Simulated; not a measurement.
# CH₄ClFGeO: single points with varied inputs

Aim: run CH₄ClFGeO under a spread of inputs, and see what each costs and gives.

The runs use an electronic-structure code, Gaussian basis; the settings change from run to run.

### 1 The geometry

The geometry comes from an earlier relaxation with PBE0-D4 in a triple-zeta def2 set; it is a stationary point, not always the lowest conformer.

9 atoms, charge 0, spin multiplicity 1.

Atoms are counted from 1 here; the program's logs count them from 0.

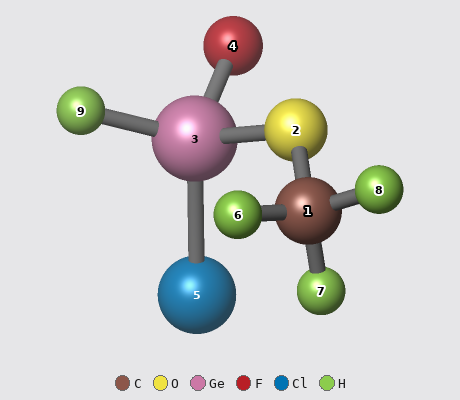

The structure; carbon brown, oxygen yellow, germanium pink, fluorine red, chlorine blue, hydrogen green; atoms are numbered from 1 in the order of the file.

### 2 wB97M-V/cc-pVDZ

This run has finite nuclei.

Contents of in.yaml:

```yaml
crystal:
  periodic: [false, false, false]
  atoms:
    - {symbol: C, position_ang: [0.195947, 1.086507, 0.908809]}
    - {symbol: O, position_ang: [-0.331221, -0.219485, 0.770310]}
    - {symbol: Ge, position_ang: [-0.133761, -1.125836, -0.708046]}
    - {symbol: F, position_ang: [-1.270196, -2.404053, -0.565318]}
    - {symbol: Cl, position_ang: [-0.705156, 0.071165, -2.378199]}
    - {symbol: H, position_ang: [1.291067, 1.092688, 0.862348]}
    - {symbol: H, position_ang: [-0.194387, 1.764593, 0.143372]}
    - {symbol: H, position_ang: [-0.108828, 1.454493, 1.889325]}
    - {symbol: H, position_ang: [1.256534, -1.720071, -0.922601]}
basis:
  gaussian: {orbitals: cc-pVDZ, nuclear_model: gaussian}
hamiltonian: {xc: {name: wB97M-V}}
```

Started as:

```sh
dft run in.yaml --threads 4 --pin off --events-out ev --progress --plain --max-ram 10444MiB
```

The program printed, cut to the lines that bear on the results:

```text
Functional definition: wB97M-V
  name "wB97M-V"
  cite "Mardirossian & Head-Gordon, J. Chem. Phys. 144, 214110 (2016) doi:10.1063/1.4952647"
  cite "Becke, J. Chem. Phys. 107, 8554 (1997) doi:10.1063/1.475007"
  cite "Vydrov & Van Voorhis, J. Chem. Phys. 133, 244103 (2010) doi:10.1063/1.3521275"
  # Of w^i u^j: cxij and so on, Table III.
[...]
  gx(w, u) = 1 - cx + cx01*u + cx10*w
  gss(w, u) = css00 + css04*u^4 + css10*w + css20*w^2 + css43*w^4*u^3
  gos(w, u) = cos00 + cos10*w + (cos20 + cos21*u)*w^2 + (cos60 + cos61*u)*w^6
[...]
      + integral(e_c_pw_mod_opposite_spin*gos(b97_w_opposite, b97_u_opposite)) + vv10(b, c)
1082 factors; integrals over basis functions are off by at most 1.3e-3 eV
286 factors; integrals over basis functions are off by at most 3.9e-6 eV
[...]
mean field -74902.83801177 eV, -2752.6285259655 hartree, gradient 4.7e-5 eV, S^2 0.000000; 0 other end points of the search recorded, 0 dependent functions left out
reference -74902.83805179 eV, -2752.6285274361 hartree; 38, 38 occupied and 69, 69 virtual orbitals, 1082 factors
Total energy: -74902.83805179 eV, -2752.6285274361 hartree
```

Wall time 6 s (4 threads of Arm Neoverse V1, shared host).

### 3 CCSD/def2-SVP

Set apart from the defaults: atoms shaken by 0.15 Å, a grid of angular degree 47, finite nuclei, high accuracy.

Contents of in.yaml:

```yaml
crystal:
  periodic: [false, false, false]
  atoms:
    - {symbol: C, position_ang: [0.266843, 1.518537, 0.983851]}
    - {symbol: O, position_ang: [-0.472119, -0.349249, 0.690101]}
    - {symbol: Ge, position_ang: [-0.166475, -1.011537, -0.846835]}
    - {symbol: F, position_ang: [-1.049805, -2.413612, -0.508813]}
    - {symbol: Cl, position_ang: [-0.890004, 0.057570, -2.406947]}
    - {symbol: H, position_ang: [1.078284, 0.985726, 0.794333]}
    - {symbol: H, position_ang: [-0.174762, 1.723600, -0.024374]}
    - {symbol: H, position_ang: [-0.007285, 1.267369, 1.753156]}
    - {symbol: H, position_ang: [1.320316, -1.797680, -1.083955]}
basis:
  gaussian: {orbitals: def2-SVP, final_grid: {core_spheres: 20, valence_spheres: 16, degree: 47}, nuclear_model: gaussian}
hamiltonian: {xc: {name: HF}}
correlation: {method: ccsd}
accuracy: high
```

The command is unchanged.

The program printed, cut to the lines that bear on the results:

```text
Functional definition: HF
  name "HF"
  cite "Fock, Z. Phys. 61, 126 (1930) doi:10.1007/BF01340294"
  parent pbe
[...]
2417 factors; integrals over basis functions are off by at most 9.0e-9 eV
[...]
mean field -74793.92738917 eV, -2748.6261344070 hartree, gradient 1.3e-8 eV, S^2 0.000000; 0 other end points of the search recorded, 0 dependent functions left out; unrestricted orbitals would lower it
17 core orbitals not correlated: weight in the atoms' cores, before any rotation towards them, 1.000 or more for the frozen orbitals, at most 0.000 for the correlated occupied ones
reference -74793.92738917 eV, -2748.6261344070 hartree; 21, 21 occupied and 74, 74 virtual orbitals, 2417 factors
second order -24.31861278 eV of doubles, -0.00000000 eV of singles
cycle   1  -23.94650022 eV  change    3.7e-1 eV  update   1.8e-1
[...]
cycle  28  -25.03702296 eV  change    3.2e-9 eV  update   4.8e-9
Total energy: -74818.96441213 eV, -2749.5462280302 hartree
```

It took 21 s on 4 threads of Arm Neoverse V1, shared host; peak memory 0.93 GiB.

T1 0.023.

### 4 r2SCAN50/cc-pVDZ

Options: the search for lower states set to light.

Contents of in.yaml:

```yaml
crystal:
  periodic: [false, false, false]
  atoms:
    - {symbol: C, position_ang: [0.195947, 1.086507, 0.908809]}
    - {symbol: O, position_ang: [-0.331221, -0.219485, 0.770310]}
    - {symbol: Ge, position_ang: [-0.133761, -1.125836, -0.708046]}
    - {symbol: F, position_ang: [-1.270196, -2.404053, -0.565318]}
    - {symbol: Cl, position_ang: [-0.705156, 0.071165, -2.378199]}
    - {symbol: H, position_ang: [1.291067, 1.092688, 0.862348]}
    - {symbol: H, position_ang: [-0.194387, 1.764593, 0.143372]}
    - {symbol: H, position_ang: [-0.108828, 1.454493, 1.889325]}
    - {symbol: H, position_ang: [1.256534, -1.720071, -0.922601]}
basis:
  gaussian: {orbitals: cc-pVDZ}
hamiltonian: {xc: {name: r2SCAN50}}
scf: {lower_state_search: light}
output: {forces: true}
```

The command is unchanged.

The program printed, cut to the lines that bear on the results:

```text
Functional definition: r2SCAN50
  name "r2SCAN50"
  cite "Bursch, Neugebauer, Ehlert & Grimme, J. Chem. Phys. 156, 134105 (2022) doi:10.1063/5.0086040"
  cite "Furness, Kaplan, Ning, Perdew & Sun, J. Phys. Chem. Lett. 11, 8208 (2020) doi:10.1021/acs.jpclett.0c02405"
  cite "Furness, Kaplan, Ning, Perdew & Sun, J. Phys. Chem. Lett. 11, 9248 (2020) doi:10.1021/acs.jpclett.0c03077"
  parent r2scan
[...]
1082 factors; integrals over basis functions are off by at most 1.3e-3 eV
[...]
mean field -74902.40098632 eV, -2752.6124655762 hartree, gradient 2.4e-5 eV, S^2 0.000000; 0 other end points of the search recorded, 0 dependent functions left out
[...]
reference -74902.40099186 eV, -2752.6124657800 hartree; 38, 38 occupied and 69, 69 virtual orbitals, 1082 factors
Total energy: -74902.40099186 eV, -2752.6124657800 hartree
Atom 0 at     0.195947     1.086507     0.908809 Å, force    -0.113191    -0.244501    -0.002086 eV/Å
Atom 1 at    -0.331221    -0.219485     0.770310 Å, force     0.183063     0.303311    -0.147500 eV/Å
Atom 2 at    -0.133761    -1.125836    -0.708046 Å, force     0.198739     0.022222     0.048523 eV/Å
Atom 3 at    -1.270196    -2.404053    -0.565318 Å, force    -0.015795    -0.012251    -0.031784 eV/Å
Atom 4 at    -0.705156     0.071165    -2.378199 Å, force     0.042462    -0.086787     0.132712 eV/Å
Atom 5 at     1.291067     1.092688     0.862348 Å, force    -0.053213    -0.023172     0.005376 eV/Å
Atom 6 at    -0.194387     1.764593     0.143372 Å, force     0.002122    -0.045226     0.028508 eV/Å
Atom 7 at    -0.108828     1.454493     1.889325 Å, force     0.011083    -0.030781    -0.050173 eV/Å
Atom 8 at     1.256534    -1.720071    -0.922601 Å, force    -0.255270     0.117186     0.016425 eV/Å
Dipole moment:     0.560528     0.312559     0.097385 e Å
```

It took 3.8 s on 4 threads of Arm Neoverse V1, shared host.

Largest force 0.384 eV/Å, dipole 3.12 D.

### 5 SPW92/def2-TZVPP

This run has unrestricted orbitals, a grid of angular degree 47.

in.yaml: that of step 4 with these lines changed.

```diff
@@ -13,5 +13,4 @@
 basis:
-  gaussian: {orbitals: cc-pVDZ}
-hamiltonian: {xc: {name: r2SCAN50}}
-scf: {lower_state_search: light}
-output: {forces: true}
+  gaussian: {orbitals: def2-TZVPP, final_grid: {core_spheres: 20, valence_spheres: 16, degree: 47}}
+magnetization: {spin_polarized: true, initial_magnetization: 0}
+hamiltonian: {xc: {name: SPW92}}
```

Launched as before.

The program printed:

```text
Functional definition: SPW92
  name "SPW92"
  cite "Dirac, Proc. Camb. Phil. Soc. 26, 376 (1930) doi:10.1017/S0305004100016108"
  cite "Slater, Phys. Rev. 81, 385 (1951) doi:10.1103/PhysRev.81.385"
  cite "Perdew & Wang, Phys. Rev. B 45, 13244 (1992) doi:10.1103/PhysRevB.45.13244"
  exchange = slater_x
  correlation = pw_c
1375 factors; their error is unknown
mean field evaluation 1: about -74733.8176 eV, gradient 5.5e1 eV
mean field evaluation 2: about -74669.1067 eV, gradient 1.4e2 eV
mean field evaluation 4: about -74743.5262 eV, gradient 1.2e1 eV
mean field evaluation 8: about -74743.9689 eV, gradient 1.5e-1 eV
mean field evaluation 16: about -74743.9406 eV, gradient 3.7e-3 eV
mean field -74743.94058568 eV, -2746.7891532613 hartree, gradient 2.0e-5 eV, S^2 0.000000; 0 other end points of the search recorded, 0 dependent functions left out
reference -74743.94062045 eV, -2746.7891545388 hartree; 38, 38 occupied and 201, 201 virtual orbitals, 1375 factors
Total energy: -74743.94062045 eV, -2746.7891545388 hartree
```

It took 3 s on 4 threads of Arm Neoverse V1, shared host.

⟨S²⟩ 0.000.

### 6 MP2/cc-pVTZ

in.yaml: that of step 5 with these lines changed.

```diff
@@ -13,4 +13,5 @@
 basis:
-  gaussian: {orbitals: def2-TZVPP, final_grid: {core_spheres: 20, valence_spheres: 16, degree: 47}}
-magnetization: {spin_polarized: true, initial_magnetization: 0}
-hamiltonian: {xc: {name: SPW92}}
+  gaussian: {orbitals: cc-pVTZ}
+hamiltonian: {xc: {name: HF}}
+correlation: {method: mp2}
+output: {forces: true}
```

The command is unchanged.

The program printed, cut to the lines that bear on the results:

```text
Functional definition: HF
  name "HF"
  cite "Fock, Z. Phys. 61, 126 (1930) doi:10.1007/BF01340294"
  parent pbe
[...]
1335 factors; integrals over basis functions are off by at most 1.1e-3 eV
[...]
mean field -74820.70962131 eV, -2749.6103632848 hartree, gradient 2.8e-6 eV, S^2 0.000000; 0 other end points of the search recorded, 0 dependent functions left out
17 core orbitals not correlated: weight in the atoms' cores, before any rotation towards them, 1.000 or more for the frozen orbitals, at most 0.000 for the correlated occupied ones
reference -74820.70962131 eV, -2749.6103632848 hartree; 21, 21 occupied and 185, 185 virtual orbitals, 1335 factors
second order -28.41523956 eV of doubles, -0.00000000 eV of singles
[...]
Total energy: -74849.12486087 eV, -2750.6546040781 hartree
Atom 0 at     0.195947     1.086507     0.908809 Å, force     0.175492     0.440929     0.044183 eV/Å
Atom 1 at    -0.331221    -0.219485     0.770310 Å, force    -0.107250    -0.409730    -0.176316 eV/Å
Atom 2 at    -0.133761    -1.125836    -0.708046 Å, force     0.056325    -0.089352     0.040293 eV/Å
Atom 3 at    -1.270196    -2.404053    -0.565318 Å, force     0.157511     0.162372    -0.032876 eV/Å
Atom 4 at    -0.705156     0.071165    -2.378199 Å, force     0.062892    -0.096929     0.135709 eV/Å
Atom 5 at     1.291067     1.092688     0.862348 Å, force    -0.150852    -0.003067    -0.000753 eV/Å
Atom 6 at    -0.194387     1.764593     0.143372 Å, force     0.056444    -0.095954     0.098821 eV/Å
Atom 7 at    -0.108828     1.454493     1.889325 Å, force     0.048066    -0.050412    -0.140769 eV/Å
Atom 8 at     1.256534    -1.720071    -0.922601 Å, force    -0.298629     0.142142     0.031709 eV/Å
Dipole moment:     0.491713     0.298171     0.094354 e Å
```

Run time: 9 s. Hardware: 4 threads of Arm Neoverse V1, shared host; peak memory 0.65 GiB.

Largest force 0.477 eV/Å, dipole 2.80 D.

(Continued in part 2 of 2.)
